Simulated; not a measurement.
## Single-point calculation of BaWO₄

System: BaWO₄ (12 atoms in the cell).
Method: DFT, LDA, plane waves, PAW, no spin polarisation.

The structure derives from a Materials Project entry. The geometry comes from this level: r2SCAN. Figures and captions count atoms from 1; the log counts them from 0 in places.

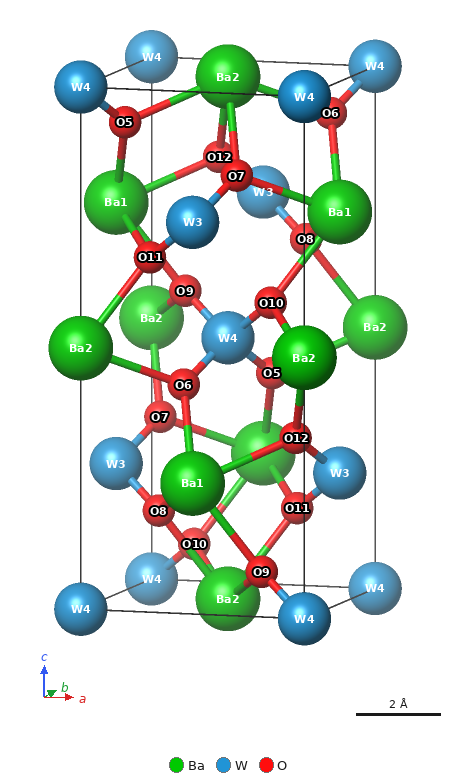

The structure (ball-and-stick view of the cell 2 times as large as that of the calculation, set on its symmetry axes, seen slightly off an axis; atoms are numbered from 1 in the order of the input).

## Input
```yaml
crystal:
  lattice:
    - [-2.8217502058, 2.8217502058, 6.3425245204]
    - [2.8217502058, -2.8217502058, 6.3425245204]
    - [2.8217502058, 2.8217502058, -6.3425245204]
  atoms:
    - { symbol: Ba, position: [0.25, 0.75, 0.5] }
    - { symbol: Ba, position: [0.5, 0.5, 0.0] }
    - { symbol: W, position: [0.75, 0.25, 0.5] }
    - { symbol: W, position: [0.0, 0.0, 0.0] }
    - { symbol: O, position: [0.1517936235, 0.0464262364, 0.3553751556] }
    - { symbol: O, position: [0.6910510809, 0.7964184679, 0.6446248444] }
    - { symbol: O, position: [0.0589489191, 0.4535815321, 0.8553751556] }
    - { symbol: O, position: [0.5464184679, 0.4017936235, 0.6053673871] }
    - { symbol: O, position: [0.2035815321, 0.8482063765, 0.8946326129] }
    - { symbol: O, position: [0.9535737636, 0.3089489191, 0.1053673871] }
    - { symbol: O, position: [0.7964262364, 0.9410510809, 0.3946326129] }
    - { symbol: O, position: [0.5982063765, 0.2035737636, 0.1446248444] }
kpoints:
  mp_grid: { grid: [6, 6, 6] }
  band_path:
    path:
      - [0.0, 0.0, 0.0]
      - [0.0, 0.0, 0.5]
      - [0.25, 0.25, 0.25]
      - [0.0, 0.5, 0.0]
      - [0.5, 0.5, -0.5]
      - [0.2994826363, 0.7005173637, -0.2994826363]
      - [-0.2994826363, 0.2994826363, 0.2994826363]
      - [-0.0989652726, 0.0989652726, 0.5]
      - [0.5, 0.5, -0.0989652726]
      - [0.489583, 0.489583, -0.489583]
    npoints: 1
hamiltonian:
  xc: lda
scf:
  occupations: { method: fixed }
  n_extra_bands: 7
output:
  forces: true
  stress: true
  eigenvalues: true
```

Run on 8 threads of Arm Neoverse V2, 24 GiB of memory available, shared host.

Launch command:
```bash
dft run input.yaml --threads 8 --pin off --max-ram 20275MiB --backend cpu --events-out ev --progress --plain --runs-dir out
```

## Log
```
scf.n_extra_bands = 7 over 48 filled bands (N_el = 96.0): the run solves 55 bands
Engine: dft, aarch64-unknown-linux-gnu
Pseudopotentials: kind: paw
Pseudopotential: Ba, paw, valence charge 10, recommended cutoff 420 eV (normal), Ba.paw
Pseudopotential: W, paw, valence charge 14, recommended cutoff 420 eV (normal), W.paw
Pseudopotential: O, paw, valence charge 6, recommended cutoff 420 eV (normal), O.paw
Functional definition: SPW92
  exchange = slater_x
  correlation = pw_c
Crystal: 12 atoms, lattice volume = 202.004 Å³
Basis set: ecut = 420 eV, 3933 PW (Γ)
Bands: 55, of which v1, the nominal top of the filled ones, is band 48 counted from 1 (47 counted from 0)
Symmetry: 8 space group operations
Space group: I41/a (ITA 88), of the structure as read, at distance tolerance 5.9e-5 Å
k-points: 36 of 216
Non-local potential: Ba, projectors of the file, l = 0: 3, l = 1: 2, l = 2: 2, l = 3: 2
Non-local potential: W, projectors of the file, l = 0: 3, l = 1: 2, l = 2: 2, l = 3: 1
Non-local potential: O, projectors of the file, l = 0: 2, l = 1: 2, l = 2: 1
PAW form: soft (Blöchl's): semilocal exchange-correlation on the pseudo side does not see the compensation charge
PAW frozen core: Ba, regenerated for the run's functional, and the local potential with it (the file was generated under x = pbe(κ = 0.804, μ = 0.2195149727645171), c = pbe(β = 0.06672455060314922))
PAW frozen core: W, regenerated for the run's functional, and the local potential with it (the file was generated under x = pbe(κ = 0.804, μ = 0.2195149727645171), c = pbe(β = 0.06672455060314922))
PAW frozen core: O, regenerated for the run's functional, and the local potential with it (the file was generated under x = pbe(κ = 0.804, μ = 0.2195149727645171), c = pbe(β = 0.06672455060314922))
PAW one-centre angular grid: Ba, 194 points (default); XC on 64 Gauss nodes
PAW one-centre angular grid: W, 590 points (default); XC on 64 Gauss nodes
PAW one-centre angular grid: O, 110 points (default); XC on 64 Gauss nodes
Initial density: superposition of atomic densities (neutral atoms: chi_scale 0, normalization atom), corrected by the library's trained network
Initial wavefunctions: pseudopotential atomic-orbital guess
Functional: x = slater, c = lda
SCF iter   1: F=—  HF=-36272.753616 eV  |F-HF|=—  |Δ(HF+E_count)|=         —  Δρ=1.60e-2  dr2=5.14e-1  ethr=1.77e-3  ⟨swp⟩=5.1  Hψ=7251  notcnv=0  defer=149
preconditioner: auto → Resta (q_TF=auto, 2.410 Å⁻¹)  ε∞=4.9  [insulator: Δε(μ)=4.486 eV  Ē_g=11.460 eV  n_scr=36 (ndim 8)  ℏωp=22.8 eV  f_vac=0.058  ε∞_Penn≈4.9]
SCF iter   2: F=—  HF=-36272.655042 eV  |F-HF|=—  |Δ(HF+E_count)|=   9.86e-2  Δρ=6.65e-3  dr2=7.88e-2  ethr=5.35e-4  ⟨swp⟩=2.4  Hψ=3738  notcnv=0  defer=140
SCF iter   3: F=—  HF=-36272.639342 eV  |F-HF|=—  |Δ(HF+E_count)|=   1.57e-2  Δρ=2.05e-3  dr2=7.75e-3  ethr=8.21e-5  ⟨swp⟩=2.2  Hψ=3358  notcnv=0  defer=180
SCF iter   4: F=—  HF=-36272.637237 eV  |F-HF|=—  |Δ(HF+E_count)|=   2.10e-3  Δρ=3.47e-4  dr2=2.80e-4  ethr=8.07e-6  ⟨swp⟩=3.1  Hψ=3550  notcnv=0  defer=180
SCF iter   5: F=—  HF=-36272.637247 eV  |F-HF|=—  |Δ(HF+E_count)|=   9.82e-6  Δρ=6.89e-5  dr2=1.05e-5  ethr=2.91e-7  ⟨swp⟩=2.5  Hψ=3568  notcnv=0  defer=177
SCF iter   6: F=—  HF=-36272.637243 eV  |F-HF|=—  |Δ(HF+E_count)|=   4.64e-6  Δρ=1.62e-5  dr2=6.87e-7  ethr=1.09e-8  ⟨swp⟩=2.6  Hψ=3230  notcnv=0  defer=123
SCF iter   7: F=-36272.637243 eV  HF=-36272.637243 eV  |F-HF|=1.53e-8  |Δ(HF+E_count)|=   3.75e-7  Δρ=4.01e-6  dr2=4.30e-8  ethr=1.04e-10  ⟨swp⟩=14.2  Hψ=12095  notcnv=0
SCF 1 converged in 7 iterations: F = -36272.637243 eV  dr2 = 4.30e-8
  greatest PAW one-centre occupation: 1.000 electrons in one spin orbital (limit 2), on the W atom at site 3 (counted from 0), in its partial waves of l = 0
```

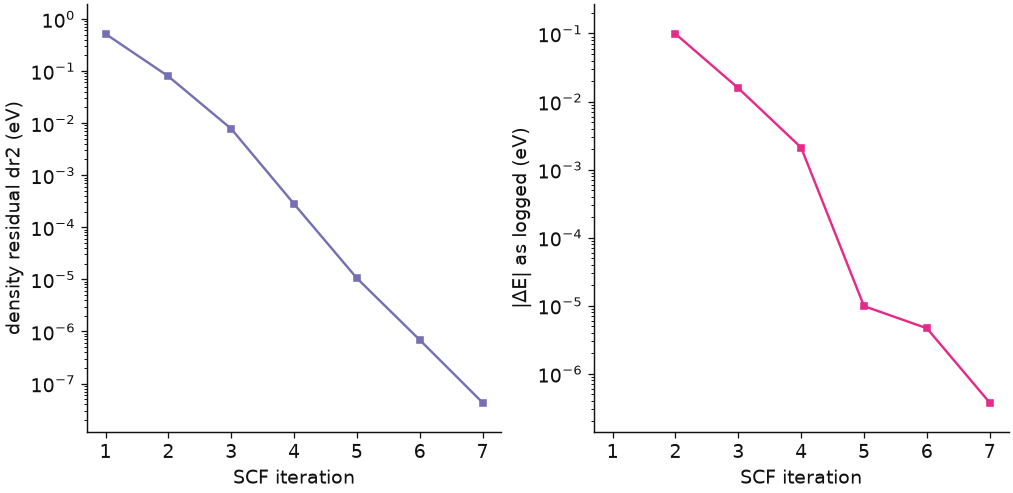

Convergence of the self-consistent field: density residual dr2 and size of the energy change against the SCF iteration. The residual falls at every step.

```
NSCF: frozen V_eff on 10 k-points
SCF converged after 7 iterations
Free energy (F): -36272.637243 eV
Harris-Foulkes:  -36272.637243 eV  (|F-HF|=1.53e-8)
Internal energy: -36272.637243 eV  (E = F + TS)
E sigma→0 (E₀):  -36272.637243 eV
Fermi energy:    5.559105 eV
--- Per-component energies (eV) ---
  E_band       = -758.292297
  E_kinetic    = 2618.275843
  E_local      = -6725.034059  (includes V_loc(G=0)·N_el)
  E_nonlocal   = 530.006994
  E_hartree    = 2466.966481
  E_xc         = -1437.495007
  E_vxc        = -1486.775127  (∫ρ·V_xc dr)
  E_paw        = -27909.378201  (= ΣΔE_a)
  E_vpaw       = -628.724263  (= ΣTr[D̂ρ^β])
  E_aug_tail   = 0.019851  (compensation charges beyond the density's cutoff)
  E_ewald      = -5817.905855
  E_core_change = 1.906709  (= ΣΔE_core)
  E_smearing   = -0.000000  (= −TS)
  E_closure    = 0.000000  (closes the sum)
  Σ components = -36272.637243   (vs F -36272.637243, Δ=0.00e0)
--- Forces (eV/Å), atoms counted from 1 ---
  atom   1  Ba     0.00000000    -0.00000000     0.00000000
  atom   2  Ba    -0.00000000    -0.00000000    -0.00000000
  atom   3  W      0.00000000     0.00000000    -0.00000000
  atom   4  W     -0.00000000     0.00000000     0.00000000
  atom   5  O     -0.00123549     0.00783086     0.01285411
  atom   6  O      0.00123549    -0.00783086     0.01285411
  atom   7  O     -0.00123549     0.00783086    -0.01285411
  atom   8  O      0.00783086     0.00123549     0.01285411
  atom   9  O     -0.00783086    -0.00123549    -0.01285411
  atom  10  O      0.00783086     0.00123549    -0.01285411
  atom  11  O     -0.00783086    -0.00123549     0.01285411
  atom  12  O      0.00123549    -0.00783086    -0.01285411
  max |Σ_I F_I| component: 1.73e-18 eV/Å
--- Stress (GPa, compression-positive) ---
       -4.066023      -0.000000      -0.000000
        0.000000      -4.066023      -0.000000
       -0.000000      -0.000000      -4.265056
  P = ⅓ Tr σ = -4.1324 GPa (-41.324 kbar)
--- Band table (eV; the first three rows and the last of 36) ---
  k-point 0: bands = ["-67.4686", "-67.4685", "-31.9470", "-31.9470", "-31.9453", "-31.9453", "-31.9285", "-31.9207", "-18.6139", "-18.5253", "-10.6584", "-10.2742", "-10.1360", "-9.9554", "-9.9554", "-9.9129", "-9.8205", "-9.8205", "-3.8816", "-3.8782", "-3.8782", "-3.6456", "-3.6409", "-3.6409", "1.9124", "2.0430", "2.0430", "2.1099", "2.1374", "2.5262", "2.6197", "2.7481", "2.7481", "2.7963", "2.9358", "2.9397", "4.2127", "4.3517", "4.3517", "4.6298", "4.6964", "4.6964", "4.7458", "5.0789", "5.0789", "5.3007", "5.5591", "5.5591", "10.2974", "10.5220", "10.6783", "10.8945", "10.9151", "11.6886", "11.6886"]
  k-point 1: bands = ["-67.4686", "-67.4685", "-31.9470", "-31.9470", "-31.9456", "-31.9455", "-31.9279", "-31.9212", "-18.6065", "-18.5306", "-10.6737", "-10.3099", "-10.1117", "-9.9568", "-9.9415", "-9.9089", "-9.8402", "-9.7992", "-3.8848", "-3.8635", "-3.8588", "-3.6637", "-3.6432", "-3.6379", "1.8585", "1.8691", "2.0809", "2.2296", "2.3991", "2.4225", "2.5275", "2.6734", "2.7537", "2.8365", "2.9080", "3.1534", "4.0932", "4.1620", "4.3219", "4.6311", "4.7240", "4.8139", "4.9088", "5.0346", "5.1219", "5.2713", "5.3849", "5.5144", "10.4049", "10.5794", "10.7203", "10.9546", "11.2737", "11.6277", "11.8584"]
  k-point 2: bands = ["-67.4686", "-67.4685", "-31.9469", "-31.9467", "-31.9461", "-31.9458", "-31.9263", "-31.9224", "-18.5886", "-18.5456", "-10.6336", "-10.3786", "-10.0455", "-9.9743", "-9.9538", "-9.8838", "-9.8671", "-9.8239", "-3.8857", "-3.8354", "-3.8301", "-3.7194", "-3.6588", "-3.6458", "1.8862", "2.0415", "2.1358", "2.1966", "2.3215", "2.4663", "2.4751", "2.6744", "2.6970", "2.9034", "2.9440", "3.2782", "4.0690", "4.1908", "4.2278", "4.5905", "4.7412", "4.8310", "4.8780", "5.0745", "5.1754", "5.1951", "5.3044", "5.3911", "10.4632", "10.5496", "10.7475", "10.9668", "11.5254", "11.6902", "11.9447"]
  k-point 35: bands = ["-67.4685", "-67.4685", "-31.9482", "-31.9482", "-31.9442", "-31.9442", "-31.9246", "-31.9246", "-18.5694", "-18.5694", "-10.5771", "-10.5771", "-9.9778", "-9.9778", "-9.9054", "-9.9054", "-9.7958", "-9.7958", "-3.8552", "-3.8552", "-3.7585", "-3.7585", "-3.6789", "-3.6789", "1.9139", "1.9139", "2.1609", "2.1609", "2.2943", "2.2943", "2.5768", "2.5768", "2.5772", "2.5772", "3.3972", "3.3972", "3.9639", "3.9639", "4.1663", "4.1663", "4.9044", "4.9044", "5.2371", "5.2371", "5.2891", "5.2891", "5.4606", "5.4606", "10.2567", "10.2567", "10.5741", "10.5741", "11.6035", "11.6035", "12.4490"]
```

## Key numbers

| quantity | value |
| --- | --- |
| outcome | converged |
| space group (tolerance 0.01 Å) | I4₁/a (88) |
| electrons treated | 96 |
| free energy | −36272.6372 eV |
| Fermi energy | 5.559 eV |
| gap on the k-point mesh | 4.70 eV |
| pressure | −4.13 GPa |
| largest force (length of the vector) | 0.015 eV/Å |
| wall time | 4.4 s (CPU time 32 s) |
| peak memory | 0.96 GiB |

## Notes

Spin–orbit coupling is left out, which matters for W.
